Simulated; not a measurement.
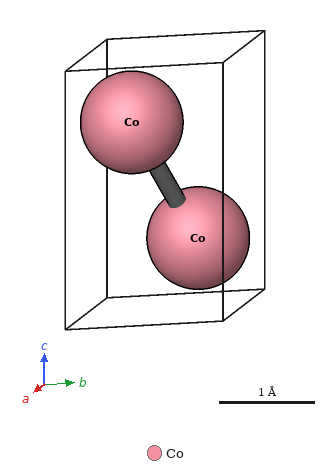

*The structure as given in the input (ball-and-stick view of the cell of the calculation, seen slightly off an axis). An atom can appear more than once, as a periodic image.*

Near neighbours in the periodic cell (some may lie outside the picture): Co has 12 Co at 1.71 to 1.72 Å.

**Co: single-point calculation**

The run: single-point calculation of Co (P6₃/mmc, 2 atoms in the cell). Method and program: DFT, PBEsol, plane waves, PAW, spin-polarised.

The structure derives from an entry of the Crystallography Open Database. Some settings of this run were made unusual or wrong on purpose.

Log
```
Engine: dft, aarch64-unknown-linux-gnu
Pseudopotentials: kind: paw
Pseudopotential: Co, paw, valence charge 17, recommended cutoff 420 eV (normal), Co.paw
Functional definition: PBEsol
  exchange = pbesol_x
  correlation = pbesol_c
Crystal: 2 atoms, lattice volume = 7.115 Å³
Basis set: ecut = 420 eV, 135 PW (Γ), exchange–correlation on 24×24×40 points (8 copies of the dense FFT grid, shifted against one another)
Bands: 23, of which v1, the nominal top of the filled ones, is band 17 counted from 1 (16 counted from 0)
Symmetry: 24 space group operations
Space group: P63/mmc (ITA 194), of the structure as read, at distance tolerance 1.9e-5 Å
Magnetic group: BNS 194.263 (UNI 1493), of the structure as read, at distance tolerance 1.9e-5 Å
k-points: 222 of 3240
Non-local potential: Co, projectors of the file, l = 0: 3, l = 1: 2, l = 2: 3, l = 3: 1
PAW form: soft (Blöchl's): semilocal exchange-correlation on the pseudo side does not see the compensation charge
PAW frozen core: Co, regenerated for the run's functional, and the local potential with it (the file was generated under x = pbe(κ = 0.804, μ = 0.2195149727645171), c = pbe(β = 0.06672455060314922))
PAW one-centre angular grid: Co, 590 points (default); XC on 64 Gauss nodes
Initial density: superposition of atomic densities (chi_scale 0.1, normalization cell)
Starting moments: Σ|m| = 3.56 μB on 2 of 2 sites
Initial wavefunctions: pseudopotential atomic-orbital guess
Functional: x = pbesol(κ = 0.804, μ = 0.12345679012345678), c = pbesol(β = 0.046)
SCF iter   1: F=—  HF=-10062.106399 eV  |F-HF|=—  |Δ(HF+E_count)|=         —  Δρ=5.85e-1 (↑2.89e-1 ↓5.85e-1)  dr2=2.93e0  dr2_m=1.12e1  M=0.206 μB ∫|m|=0.207 μB  β_m=0.30  ethr=3.10e-3  ⟨swp⟩=4.8  Hψ=46647  notcnv=0
Mixer restart at iter 1: flushing history
preconditioner: auto → none  [metal: Δε(μ)=0.005 eV  Ē_g=25.522 eV  σ=0.100 eV  W_gap=0.03  n_scr=2 (ndim 8)  ℏωp=59.1 eV  f_vac=0.000  D(μ)=0.99/eV (n_scr^D=22)  sad-step TF]
SCF iter   2: F=—  HF=-10093.407064 eV  |F-HF|=—  |Δ(HF+E_count)|=    3.13e1  Δρ=4.17e-1 (↑2.13e-1 ↓4.17e-1)  dr2=1.37e0  dr2_m=5.94e0  M=0.143 μB ∫|m|=0.143 μB  β_m=0.65  ethr=3.10e-3  ⟨swp⟩=4.4  Hψ=24999  notcnv=0  defer=736
SCF iter   3: F=—  HF=-10139.405080 eV  |F-HF|=—  |Δ(HF+E_count)|=    4.60e1  Δρ=5.60e-2 (↑4.17e-2 ↓5.60e-2)  dr2=2.56e-1  dr2_m=5.78e-3  M=0.017 μB ∫|m|=0.017 μB  β_m=0.67  ethr=3.10e-3  ⟨swp⟩=4.5  Hψ=23565  notcnv=0  defer=700
SCF iter   4: F=—  HF=-10140.135529 eV  |F-HF|=—  |Δ(HF+E_count)|=   7.30e-1  Δρ=1.84e-2 (↑1.33e-2 ↓1.84e-2)  dr2=2.08e-2  dr2_m=7.37e-4  M=-0.001 μB ∫|m|=0.001 μB  β_m=0.62  ethr=7.52e-4  ⟨swp⟩=3.5  Hψ=23919  notcnv=0  defer=656
SCF iter   5: F=—  HF=-10140.169684 eV  |F-HF|=—  |Δ(HF+E_count)|=   3.42e-2  Δρ=2.64e-3 (↑2.64e-3 ↓2.20e-3)  dr2=2.37e-4  dr2_m=9.84e-6  M=0.001 μB ∫|m|=0.002 μB  β_m=0.81  ethr=6.12e-5  ⟨swp⟩=3.0  Hψ=22921  notcnv=0  defer=624
SCF iter   6: F=—  HF=-10140.200584 eV  |F-HF|=—  |Δ(HF+E_count)|=   3.09e-2  Δρ=9.98e-4 (↑9.98e-4 ↓9.17e-4)  dr2=7.58e-5  dr2_m=2.81e-7  M=0.000 μB ∫|m|=0.000 μB  β_m=0.91  ethr=6.97e-7  ⟨swp⟩=3.9  Hψ=24108  notcnv=0  defer=619
SCF iter   7: F=—  HF=-10140.202811 eV  |F-HF|=—  |Δ(HF+E_count)|=   2.23e-3  Δρ=1.44e-4 (↑1.43e-4 ↓1.44e-4)  dr2=1.63e-6  dr2_m=5.41e-9  M=0.000 μB ∫|m|=0.000 μB  β_m=0.88  ethr=2.23e-7  ⟨swp⟩=2.3  Hψ=16359  notcnv=0  defer=620
SCF iter   8: F=—  HF=-10140.202854 eV  |F-HF|=—  |Δ(HF+E_count)|=   4.38e-5  Δρ=9.59e-6 (↑9.59e-6 ↓8.97e-6)  dr2=4.95e-9  dr2_m=3.05e-10  M=0.000 μB ∫|m|=0.000 μB  β_m=0.94  ethr=4.79e-9  ⟨swp⟩=4.2  Hψ=24221  notcnv=0  defer=622
SCF iter   9: F=—  HF=-10140.202856 eV  |F-HF|=—  |Δ(HF+E_count)|=   1.21e-6  Δρ=2.24e-6 (↑2.24e-6 ↓1.29e-6)  dr2=1.84e-10  dr2_m=6.44e-11  M=-0.000 μB ∫|m|=0.000 μB  β_m=0.93  ethr=1.46e-11  ⟨swp⟩=5.2  Hψ=28249  notcnv=1  defer=622
SCF iter  10: F=-10140.202856 eV  HF=-10140.202856 eV  |F-HF|=3.64e-12  |Δ(HF+E_count)|=   9.49e-8  Δρ=2.63e-7 (↑2.55e-7 ↓2.63e-7)  dr2=2.52e-12  dr2_m=1.46e-12  M=-0.000 μB ∫|m|=0.000 μB  ethr=1.00e-12  ⟨swp⟩=9.4  Hψ=60778  notcnv=0
SCF 1 converged in 10 iterations: F = -10140.202856 eV  dr2 = 2.52e-12
  greatest PAW one-centre occupation: 1.039 electrons in one spin orbital (limit 2), on the Co atom at site 1 (counted from 0), in its partial waves of l = 1
```

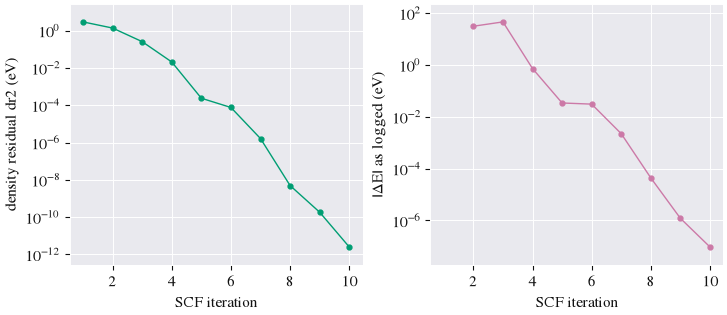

*Convergence of the self-consistent field: density residual dr2 and size of the energy change against the SCF iteration.*

The residual falls at every step.

```
WARN: the starting moments were not kept: the SCF closed with an absolute magnetisation of 7.1e-7 μB, where they sum to 3.56 μB in size (2 sites). That is at most 0.1 of that sum. Measured as dr2_m measures the in/out step, that magnetisation stands 8.7e-13 eV from none, at or under the dr2_threshold of 1.0e-7 eV: it is no larger than a step whose dr2_m would equal this threshold. The system may hold no moment; this SCF shows only that its start led to no more than that. To try another start: raise the starting moments (crystal.atoms[].spin, magnetization.per_species, magnetization.initial_magnetization, or on a non-collinear deck that types none of these the spinor_matrix: blocks that start its atoms; where the total moment is fixed, keep their sum and leave initial_magnetization as it is; typed ones take the place of any that the run laid by itself, positive ones on a crystal's lanthanoids without a Hubbard term where scf.initial_density.shell_occupations: [] is typed) or, if the notice of its spin-set hold's release reads "site moments contracting" or "site moments show no strong build", lengthen the hold (scf.mixing.spin_hold: { on: { confirm: 4 } }). Each may lead to a state that holds a moment. A second SCF, from the converged charge density, with the starting moments and any scf.initial_density.shell_occupations laid on it anew, would have followed, and was not run: the deck does not ask for one (magnetization.retry_lost_moments is false, the default). To let it run, set magnetization.retry_lost_moments: true and run the deck again, where that key's refused combinations let it; where memory then withholds it, that run's warning says so.
SCF converged after 10 iterations
Magnetization: -0.0000 μB (17.0000 up, 17.0000 down)
Absolute magnetization: 0.0000 μB (∫|ρ↑−ρ↓|, with the PAW one-centre terms)
Spin contamination: 0.0000 ħ² per cell (⟨S²⟩ above its minimum at these occupations)
Per-site moments (μB) at R_I (Å): [(-3.392277578341776e-7, 0.7043594152618076), (-3.392277577312449e-7, 0.7043594152618076)]
Free energy (F): -10140.202856 eV
Harris-Foulkes:  -10140.202856 eV  (|F-HF|=3.64e-12)
Internal energy: -10140.196028 eV  (E = F + TS)
E sigma→0 (E₀):  -10140.199442 eV
Entropy (-TS):   -0.006828 eV (-3.414 meV/atom)
Fermi energy:    63.657745 eV
--- Per-component energies (eV) ---
  E_band       = 843.261572
  E_kinetic    = 1020.482555
  E_local      = -2315.961951  (includes V_loc(G=0)·N_el)
  E_nonlocal   = 1138.478809
  E_hartree    = 1349.372502
  E_xc         = -335.387235
  E_vxc        = -435.872993  (∫ρ·V_xc dr)
  E_paw        = -3124.284288  (= ΣΔE_a)
  E_vpaw       = -1262.609968  (= ΣTr[D̂ρ^β])
  E_aug_tail   = 0.000113  (compensation charges beyond the density's cutoff)
  E_ewald      = -7873.273371
  E_core_change = 0.376838  (= ΣΔE_core)
  E_smearing   = -0.006828  (= −TS)
  E_closure    = -0.000000  (closes the sum)
  Σ components = -10140.202856   (vs F -10140.202856, Δ=0.00e0)
--- Forces (eV/Å), atoms counted from 1 ---
  atom   1  Co    -0.00000000    -0.00000000     0.00000000
  atom   2  Co     0.00000000     0.00000000     0.00000000
  max |Σ_I F_I| component: 1.85e-17 eV/Å
--- Stress (GPa, compression-positive) ---
     2767.090429      -0.000000       0.000000
       -0.000000    2767.090429       0.000000
        0.000000       0.000000    2824.878050
  P = ⅓ Tr σ = 2786.3530 GPa (27863.530 kbar)
--- Band table (eV; the first three rows and the last of 444) ---
  k-point 0 ↑: bands = ["-40.3037", "-35.0635", "-5.7451", "2.8717", "2.8717", "4.0136", "4.0136", "4.1244", "46.7845", "49.4467", "54.2772", "54.2772", "54.3737", "56.1780", "56.1780", "57.9800", "57.9800", "63.5948", "63.5948", "67.1481", "88.8703", "90.4928", "96.6823"]
  k-point 1 ↑: bands = ["-40.1902", "-35.2148", "-5.5040", "2.8987", "2.8987", "3.8654", "3.9849", "3.9849", "46.9227", "49.7223", "54.1397", "54.1397", "54.2683", "56.0114", "56.0114", "58.3207", "58.3207", "63.6157", "63.6157", "66.5641", "89.4170", "90.0395", "97.5726"]
  k-point 2 ↑: bands = ["-39.8583", "-35.6440", "-4.8088", "2.9774", "2.9774", "3.1240", "3.9017", "3.9017", "47.3277", "50.3977", "53.8838", "53.8838", "54.0933", "55.5745", "55.5745", "59.1647", "59.1647", "63.6127", "63.6127", "65.0003", "89.3071", "90.7088", "96.3706"]
  k-point 221 ↓: bands = ["-34.5314", "-34.5314", "-3.6991", "-3.6991", "-1.8309", "-1.8309", "2.6010", "2.6010", "49.4807", "49.4807", "50.7874", "50.7874", "55.9017", "55.9017", "57.9866", "57.9866", "63.9591", "63.9591", "82.7890", "82.7890", "84.2568", "84.2568", "93.3570"]
```

This output came from the following input.

Input file
```yaml
crystal:
  lattice:
    - [1.71948993, 0.0, 0.0]
    - [-0.85974496, 1.48912196, 0.0]
    - [0.0, 0.0, 2.7785877]
  atoms:
    - { symbol: Co, position: [0.3333333333, 0.6666666667, 0.25], spin: 1.78 }
    - { symbol: Co, position: [0.6666666667, 0.3333333333, 0.75], spin: 1.78 }
basis:
  ecutwfc: 420
kpoints:
  mp_grid: { grid: [18, 18, 10] }
hamiltonian:
  xc: pbesol
scf:
  occupations: { method: gaussian, width: 0.1 }
  max_iter: 75
output:
  forces: true
  eigenvalues: true
  stress: true
magnetization:
  spin_polarized: true
```

Launched with:
```bash
dft run input.yaml --threads 4 --pin off --max-ram 11264MiB --backend cpu --events-out ev --progress --plain --runs-dir out
```

What the run reported

| quantity | value |
| --- | --- |
| outcome | converged |
| space group (tolerance 0.01 Å) | P6₃/mmc (194) |
| electrons treated | 34 |
| free energy | −10140.2029 eV |
| Fermi energy | 63.658 eV |
| gap on the k-point mesh | none (metallic) |
| net moment of the cell | 0.00 μB |
| integrated absolute moment | 0.00 μB |
| pressure | 2786.35 GPa |
| largest force (length of the vector) | under 0.001 eV/Å |
| hardware | 4 threads of Arm Neoverse N1, 24 GiB of memory available, shared host |
| wall time | 4.8 s (CPU time 17 s) |
| peak memory | 0.34 GiB |

Diagnosis

This input holds a deliberate fault: a lattice far too small (`crystal.lattice`). The atoms are squeezed together and the pressure is enormous. The run converged all the same; its numbers are those of the faulty input and shouldn't be used. The program warns: some starting moments were not kept.
